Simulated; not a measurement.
**Run report: C2H9NSn, molecular dynamics (part 1 of 2)**

The run: molecular dynamics of C2H9NSn, SMILES [CH3][SnH]([CH3])[NH2]. Method and program: RKS r2SCAN/def2-SVP.

The geometry comes from this level: PBE0-D4/def2-TZVP.

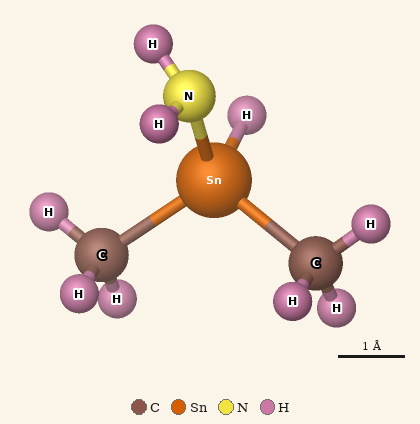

Fig. 1: The input geometry (ball-and-stick view, seen at a tilt). Sticks mark near contacts. Bond lengths as drawn: C–H 1.09 Å, C–Sn 2.14 to 2.15 Å, H–N 1.01 Å, H–Sn 1.71 Å and N–Sn 2.04 Å.

Input file
```yaml
crystal:
  periodic: [false, false, false]
  atoms:
    - {symbol: C, position_ang: [-1.219442, 1.405217, -0.632259]}
    - {symbol: Sn, position_ang: [-0.207229, -0.449254, -0.321478]}
    - {symbol: C, position_ang: [1.911817, -0.139538, -0.161343]}
    - {symbol: N, position_ang: [-1.015899, -1.233805, 1.377795]}
    - {symbol: H, position_ang: [-2.294881, 1.231623, -0.668558]}
    - {symbol: H, position_ang: [-1.000792, 2.089638, 0.188653]}
    - {symbol: H, position_ang: [-0.899990, 1.867384, -1.567033]}
    - {symbol: H, position_ang: [-0.557613, -1.598805, -1.543927]}
    - {symbol: H, position_ang: [2.415870, -1.084682, 0.043302]}
    - {symbol: H, position_ang: [2.125865, 0.556648, 0.650946]}
    - {symbol: H, position_ang: [2.306249, 0.275108, -1.090501]}
    - {symbol: H, position_ang: [-0.749768, -0.743043, 2.222167]}
    - {symbol: H, position_ang: [-0.793586, -2.211191, 1.517137]}
basis:
  gaussian: {orbitals: def2-SVP}
hamiltonian: {xc: {name: r2SCAN}}
md: {timestep: 1 fs, n_steps: 20, ensemble: nvt_nose_hoover, temperature: 1000, initial_velocities: maxwell_boltzmann, seed: 487}
```

Command:
```bash
dft run in.yaml --threads 4 --pin off --events-out ev --progress --plain --max-ram 10444MiB
```

Output
```
Functional definition: r2SCAN
  name "r2SCAN"
  cite "Furness, Kaplan, Ning, Perdew & Sun, J. Phys. Chem. Lett. 11, 8208 (2020) doi:10.1021/acs.jpclett.0c02405"
  cite "Furness, Kaplan, Ning, Perdew & Sun, J. Phys. Chem. Lett. 11, 9248 (2020) doi:10.1021/acs.jpclett.0c03077"
  parent r2scan
  parameter k0 = 0.174
  parameter k1 = 0.065
  parameter a1 = 4.9479
  exchange = r2scan_x(k0 = k0, k1 = k1, a1 = a1)
  correlation = r2scan_c
1301 factors; their error is unknown
mean field evaluation 1: about -9522.1209 eV, gradient 8.6e1 eV
mean field evaluation 2: about -9495.3514 eV, gradient 1.3e2 eV
mean field evaluation 4: about -9538.7910 eV, gradient 9.9e0 eV
mean field evaluation 8: about -9539.0377 eV, gradient 1.9e-1 eV
mean field evaluation 16: about -9539.0004 eV, gradient 7.9e-5 eV
mean field -9539.00041807 eV, -350.5517995974 hartree, gradient 2.0e-5 eV, S^2 0.000000; 0 other end points of the search recorded, 0 dependent functions left out
the calculation of the forces begins
reference -9539.00043005 eV, -350.5518000376 hartree; 25, 25 occupied and 88, 88 virtual orbitals, 1301 factors
md step     0: t =     0.00 fs  T =  1000.0 K  F+E_penalty+E_count = -9539.00041807 eV  E_kin = 1.421860 eV  conserved = -9537.57855808 eV  (28 SCF iters)
these checks for a lower state are left out or cut short: starts, cluster_reference, orbital_swaps, neighbouring_geometries, increment
1301 factors; their error is unknown
mean field -9538.87746144 eV, -350.5472810246 hartree, gradient 2.3e-5 eV, S^2 0.000000; 0 other end points of the search recorded, 0 dependent functions left out
[... from here on the field's lines of each further geometry are left out, up to the last ...]
md step     1: t =     1.00 fs  T =   918.2 K  F+E_penalty+E_count = -9538.87746144 eV  E_kin = 1.305500 eV  conserved = -9537.57196416 eV  (30 SCF iters)
md step     2: t =     2.00 fs  T =   793.1 K  F+E_penalty+E_count = -9538.68443489 eV  E_kin = 1.127679 eV  conserved = -9537.55678146 eV  (29 SCF iters)
md step     3: t =     3.00 fs  T =   744.6 K  F+E_penalty+E_count = -9538.62374482 eV  E_kin = 1.058744 eV  conserved = -9537.56509050 eV  (29 SCF iters)
md step     4: t =     4.00 fs  T =   719.8 K  F+E_penalty+E_count = -9538.59783832 eV  E_kin = 1.023510 eV  conserved = -9537.57453197 eV  (30 SCF iters)
md step     5: t =     5.00 fs  T =   630.6 K  F+E_penalty+E_count = -9538.46481645 eV  E_kin = 0.896565 eV  conserved = -9537.56861463 eV  (30 SCF iters)
md step     6: t =     6.00 fs  T =   511.3 K  F+E_penalty+E_count = -9538.28755923 eV  E_kin = 0.726995 eV  conserved = -9537.56112186 eV  (30 SCF iters)
md step     7: t =     7.00 fs  T =   433.4 K  F+E_penalty+E_count = -9538.17372270 eV  E_kin = 0.616255 eV  conserved = -9537.55825146 eV  (30 SCF iters)
md step     8: t =     8.00 fs  T =   429.4 K  F+E_penalty+E_count = -9538.16880946 eV  E_kin = 0.610523 eV  conserved = -9537.55934641 eV  (30 SCF iters)
md step     9: t =     9.00 fs  T =   486.6 K  F+E_penalty+E_count = -9538.25431133 eV  E_kin = 0.691812 eV  conserved = -9537.56392762 eV  (29 SCF iters)
md step    10: t =    10.00 fs  T =   552.6 K  F+E_penalty+E_count = -9538.35571898 eV  E_kin = 0.785711 eV  conserved = -9537.57192968 eV  (30 SCF iters)
md step    11: t =    11.00 fs  T =   550.9 K  F+E_penalty+E_count = -9538.35733382 eV  E_kin = 0.783253 eV  conserved = -9537.57659722 eV  (30 SCF iters)
md step    12: t =    12.00 fs  T =   462.4 K  F+E_penalty+E_count = -9538.21852464 eV  E_kin = 0.657426 eV  conserved = -9537.56422664 eV  (30 SCF iters)
md step    13: t =    13.00 fs  T =   406.7 K  F+E_penalty+E_count = -9538.12870483 eV  E_kin = 0.578322 eV  conserved = -9537.55410236 eV  (30 SCF iters)
md step    14: t =    14.00 fs  T =   459.1 K  F+E_penalty+E_count = -9538.21761489 eV  E_kin = 0.652740 eV  conserved = -9537.56925774 eV  (31 SCF iters)
md step    15: t =    15.00 fs  T =   505.4 K  F+E_penalty+E_count = -9538.28842545 eV  E_kin = 0.718620 eV  conserved = -9537.57500301 eV  (31 SCF iters)
md step    16: t =    16.00 fs  T =   472.6 K  F+E_penalty+E_count = -9538.23346052 eV  E_kin = 0.671909 eV  conserved = -9537.56764506 eV  (30 SCF iters)
md step    17: t =    17.00 fs  T =   413.5 K  F+E_penalty+E_count = -9538.14156245 eV  E_kin = 0.587975 eV  conserved = -9537.56055984 eV  (30 SCF iters)
md step    18: t =    18.00 fs  T =   400.7 K  F+E_penalty+E_count = -9538.11940673 eV  E_kin = 0.569680 eV  conserved = -9537.55757538 eV  (30 SCF iters)
md step    19: t =    19.00 fs  T =   467.5 K  F+E_penalty+E_count = -9538.21474246 eV  E_kin = 0.664724 eV  conserved = -9537.55887864 eV  (30 SCF iters)
the calculation of the forces begins
reference -9538.40542918 eV, -350.5299341588 hartree; 25, 25 occupied and 88, 88 virtual orbitals, 1301 factors
1301 factors; their error is unknown
mean field evaluation 192: about -9538.4054 eV, gradient 4.6e-2 eV
mean field -9538.40541716 eV, -350.5299337171 hartree, gradient 2.5e-5 eV, S^2 0.000000; 1 other end points of the search recorded, 0 dependent functions left out
the calculation of the forces begins
reference -9538.40542918 eV, -350.5299341588 hartree; 25, 25 occupied and 88, 88 virtual orbitals, 1301 factors
md step    20: t =    20.00 fs  T =   598.5 K  F+E_penalty+E_count = -9538.40541716 eV  E_kin = 0.850940 eV  conserved = -9537.56466119 eV  (29 SCF iters)
```

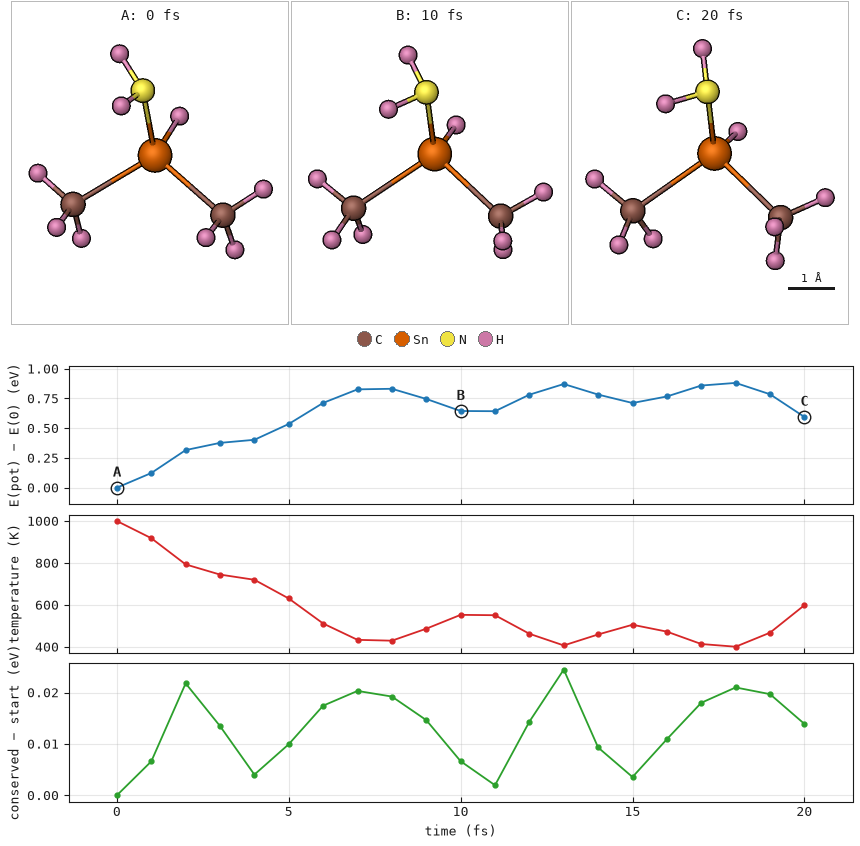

Fig. 2: Frames of the molecular dynamics (ball-and-stick, seen at a tilt) above the curves, on which the letters mark them. The trajectory kept here has 21 frames over 20 fs. The temperature starts at 1000 K, ranges from 401 to 1000 K and averages 481 K over the second half. The potential energy ends 0.595 eV above its first value. The conserved quantity stays within 0.024 eV. After an unweighted best fit of the last frame on the first, the root-mean-square displacement is 0.33 Å.

```
Total energy: -9538.40542918 eV, -350.5299341588 hartree
Atom 0 at    -1.185854     1.475601    -0.557530 Å, force     0.938401    -0.308740    -0.630407 eV/Å
Atom 1 at    -0.207614    -0.488787    -0.323661 Å, force     0.349718     2.066603     0.598476 eV/Å
Atom 2 at     1.980312    -0.009948    -0.223673 Å, force    -0.956568     1.780415     2.238177 eV/Å
Atom 3 at    -1.121476    -1.130376     1.422607 Å, force     0.153048    -0.208827    -0.469211 eV/Å
Atom 4 at    -2.143639     1.274086    -1.040914 Å, force    -0.293253     0.203685    -0.173430 eV/Å
Atom 5 at    -1.348866     2.035113     0.376308 Å, force     0.127915    -0.230839     0.027367 eV/Å
Atom 6 at    -0.517402     2.057949    -1.245899 Å, force    -0.599527    -0.160251     0.378892 eV/Å
Atom 7 at    -0.336550    -1.367377    -1.743564 Å, force    -0.263586    -0.589505    -0.435852 eV/Å
Atom 8 at     2.469258    -0.898724     0.203169 Å, force     0.514935     0.079385    -0.842665 eV/Å
Atom 9 at     2.254076     0.908621     0.479111 Å, force    -0.801948    -1.759368    -1.234377 eV/Å
Atom 10 at     2.098845     0.349026    -1.250837 Å, force     0.787842    -0.585859    -0.214793 eV/Å
Atom 11 at    -0.341915    -1.002530     2.063377 Å, force     0.041626    -0.127194     0.634735 eV/Å
Atom 12 at    -1.286378    -2.137781     1.398121 Å, force     0.001397    -0.159506     0.123088 eV/Å
Dipole moment:     0.225956    -0.224865     0.004955 e Å
```

Trajectory as extended XYZ (Å, eV, eV/Å), 21 frames, from step=0 to step=20
```
13
Properties=species:S:1:pos:R:3:forces:R:3 step=0 time_fs=0.0 energy=-9539.00042 temperature=1000.0
C    -1.2194    1.4052   -0.6323    0.0616  -0.0908  -0.0049
Sn   -0.2072   -0.4493   -0.3215    0.0436  -0.0558  -0.1585
C     1.9118   -0.1395   -0.1613   -0.0907  -0.0056  -0.0352
N    -1.0159   -1.2338    1.3778   -0.3705   0.0267  -0.0739
H    -2.2949    1.2316   -0.6686   -0.3237  -0.0459  -0.0134
H    -1.0008    2.0896    0.1887    0.0587   0.2110   0.2417
H    -0.9000    1.8674   -1.5670    0.0856   0.1488  -0.2749
H    -0.5576   -1.5988   -1.5439   -0.0341  -0.0660  -0.0753
H     2.4159   -1.0847    0.0433    0.1662  -0.2778   0.0572
H     2.1259    0.5566    0.6509    0.0782   0.2108   0.2394
H     2.3062    0.2751   -1.0905    0.1347   0.1250  -0.2718
H    -0.7498   -0.7430    2.2222    0.0967   0.1548   0.3003
H    -0.7936   -2.2112    1.5171    0.0935  -0.3352   0.0692
13
Properties=species:S:1:pos:R:3:forces:R:3 step=1 time_fs=1.0 energy=-9538.87746 temperature=918.2
C    -1.2154    1.4093   -0.6203   -0.2480  -0.2153   0.0550
Sn   -0.2076   -0.4522   -0.3216    0.2411   0.3619   0.0543
C     1.9111   -0.1252   -0.1552   -0.4203  -1.7045  -2.1924
N    -1.0236   -1.2243    1.3755   -0.2499  -0.1027   0.2739
H    -2.2913    1.2206   -0.7062   -0.1543   0.0058   0.0612
H    -1.0382    2.1341    0.1768    0.0655   0.0543   0.3054
H    -0.8802    1.8532   -1.5481    0.2071   0.2922  -0.5983
H    -0.5282   -1.5768   -1.5469   -0.1193  -0.2378  -0.2637
H     2.4339   -1.0670   -0.0016    0.0930  -0.4405   0.3779
H     2.1400    0.5422    0.5969    0.6308   1.7846   2.0531
H     2.3255    0.2322   -1.1024   -0.0809   0.3687  -0.2491
H    -0.6982   -0.7541    2.2185    0.0057   0.0795   0.0836
H    -0.7984   -2.2066    1.5010    0.0294  -0.2461   0.0391
13
Properties=species:S:1:pos:R:3:forces:R:3 step=2 time_fs=2.0 energy=-9538.68443 temperature=793.1
C    -1.2116    1.4132   -0.6083   -0.5539  -0.1344   0.0160
Sn   -0.2080   -0.4551   -0.3218    0.4097   0.7405   0.2484
C     1.9101   -0.1122   -0.1509   -0.5556  -2.9933  -3.7284
N    -1.0314   -1.2148    1.3734   -0.0090  -0.2576   0.7613
H    -2.2891    1.2097   -0.7432    0.1102   0.0833   0.1544
H    -1.0750    2.1790    0.1679    0.0514  -0.2223   0.2158
H    -0.8585    1.8418   -1.5348    0.2557   0.3335  -0.6855
H    -0.4999   -1.5571   -1.5524   -0.1871  -0.3805  -0.4305
H     2.4529   -1.0534   -0.0428   -0.0460  -0.4289   0.6663
H     2.1602    0.5448    0.5626    1.0937   2.8136   3.1454
H     2.3440    0.1928   -1.1167   -0.3310   0.5702  -0.0998
H    -0.6465   -0.7643    2.2157   -0.1782  -0.0695  -0.2714
H    -0.8029   -2.2043    1.4852   -0.0599  -0.0546   0.0080
13
Properties=species:S:1:pos:R:3:forces:R:3 step=3 time_fs=3.0 energy=-9538.62375 temperature=744.6
C    -1.2082    1.4170   -0.5963   -0.7490   0.1141  -0.2318
Sn   -0.2084   -0.4580   -0.3219    0.5260   1.0437   0.3845
C     1.9086   -0.1017   -0.1495   -0.0572  -2.7108  -3.4255
N    -1.0392   -1.2055    1.3718    0.2771  -0.4386   1.1925
H    -2.2859    1.1996   -0.7787    0.3608   0.1646   0.2565
H    -1.1113    2.2218    0.1611    0.0511  -0.5541   0.0562
H    -0.8343    1.8335   -1.5281    0.2005   0.2670  -0.4964
H    -0.4734   -1.5410   -1.5620   -0.2328  -0.4653  -0.5395
H     2.4714   -1.0440   -0.0777   -0.2120  -0.3060   0.9134
H     2.1909    0.5744    0.5584    0.9412   2.1848   2.4089
H     2.3594    0.1589   -1.1320   -0.5570   0.7492   0.0791
H    -0.5965   -0.7752    2.2103   -0.3947  -0.1913  -0.5859
H    -0.8079   -2.2025    1.4694   -0.1539   0.1428  -0.0121
13
Properties=species:S:1:pos:R:3:forces:R:3 step=4 time_fs=4.0 energy=-9538.59784 temperature=719.8
C    -1.2054    1.4209   -0.5845   -0.7897   0.4077  -0.6638
Sn   -0.2087   -0.4608   -0.3220    0.5855   1.2528   0.4360
C     1.9071   -0.0933   -0.1509    0.8960  -1.4140  -2.0203
N    -1.0469   -1.1965    1.3710    0.5183  -0.6168   1.4335
H    -2.2793    1.1910   -0.8118    0.5145   0.2277   0.3473
H    -1.1471    2.2594    0.1547    0.0820  -0.8497  -0.0811
H    -0.8081    1.8279   -1.5262    0.0638   0.1424  -0.1255
H    -0.4492   -1.5293   -1.5768   -0.2546  -0.4726  -0.5621
H     2.4878   -1.0376   -0.1038   -0.3660  -0.1431   1.1037
H     2.2305    0.6249    0.5772    0.2712   0.5298   0.6645
H     2.3694    0.1321   -1.1465   -0.7187   0.9024   0.2196
H    -0.5503   -0.7880    2.1992   -0.5673  -0.2263  -0.7359
H    -0.8145   -2.1994    1.4536   -0.2349   0.2597  -0.0157
13
Properties=species:S:1:pos:R:3:forces:R:3 step=5 time_fs=5.0 energy=-9538.46482 temperature=630.6
C    -1.2032    1.4252   -0.5733   -0.6879   0.6164  -1.1654
Sn   -0.2089   -0.4634   -0.3221    0.5999   1.3727   0.3978
C     1.9063   -0.0861   -0.1539    1.7460  -0.2911  -0.7835
N    -1.0541   -1.1879    1.3713    0.6471  -0.7582   1.4365
H    -2.2677    1.1846   -0.8415    0.5296   0.2573   0.4052
H    -1.1821    2.2888    0.1477    0.1409  -1.0334  -0.1336
H    -0.7814    1.8236   -1.5255   -0.0982   0.0260   0.2724
H    -0.4274   -1.5222   -1.5969   -0.2551  -0.4010  -0.4889
H     2.5008   -1.0325   -0.1194   -0.4830   0.0130   1.2210
H     2.2728    0.6804    0.6024   -0.4093  -0.9038  -0.7753
H     2.3725    0.1140   -1.1589   -0.8006   1.0137   0.2934
H    -0.5096   -0.8029    2.1812   -0.6364  -0.1621  -0.6758
H    -0.8233   -2.1938    1.4376   -0.2931   0.2504  -0.0037
13
Properties=species:S:1:pos:R:3:forces:R:3 step=6 time_fs=6.0 energy=-9538.28756 temperature=511.3
C    -1.2016    1.4299   -0.5629   -0.4774   0.6566  -1.6233
Sn   -0.2091   -0.4660   -0.3222    0.5871   1.4250   0.2850
C     1.9069   -0.0791   -0.1575    2.2407   0.3210  -0.0309
N    -1.0610   -1.1799    1.3725    0.6306  -0.8449   1.2214
H    -2.2510    1.1807   -0.8674    0.3997   0.2461   0.4136
H    -1.2158    2.3083    0.1393    0.2127  -1.0613  -0.0739
H    -0.7556    1.8195   -1.5222   -0.2311  -0.0358   0.5724
H    -0.4080   -1.5189   -1.6218   -0.2416  -0.2686  -0.3344
H     2.5091   -1.0272   -0.1233   -0.5457   0.1306   1.2536
H     2.3112    0.7273    0.6201   -0.8760  -1.7337  -1.5721
H     2.3679    0.1055   -1.1685   -0.8003   1.0675   0.2895
H    -0.4749   -0.8194    2.1566   -0.5713  -0.0189  -0.4206
H    -0.8349   -2.1858    1.4216   -0.3276   0.1165   0.0196
```

The run behind this (13 atoms in its input) took 47 s of wall time on 4 threads of Arm Neoverse V1. The host was shared, and the program was a development build.
